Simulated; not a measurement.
# PBr₃ seen along its three axes

PBr₃ in the orthorhombic space group Pnma, with a = 8.336 Å, b = 10.235 Å and c = 6.634 Å. This is the relaxed structure, by r²SCAN.

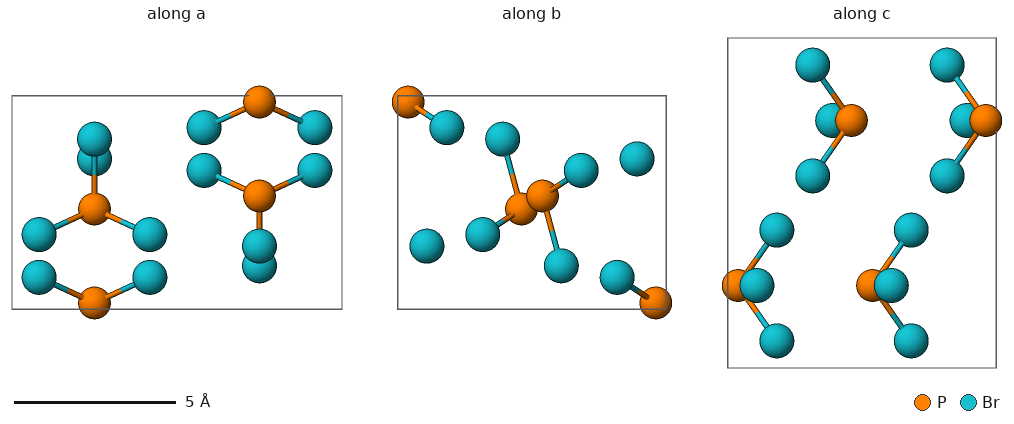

All three outlines are rectangles: b and c (10.24 by 6.63 Å) down a, a and c (8.34 by 6.63 Å) down b and a and b (8.34 by 10.24 Å) down c.

The structure is taken as given: this run doesn't tell whether it is the form that the compound takes at room conditions.

The run (cell relaxation, r2SCAN, PBr3, 16 atoms, k-mesh 4×3×4, cutoff 500 eV) took 7 min on 1 thread of Arm Neoverse V1, shared host.
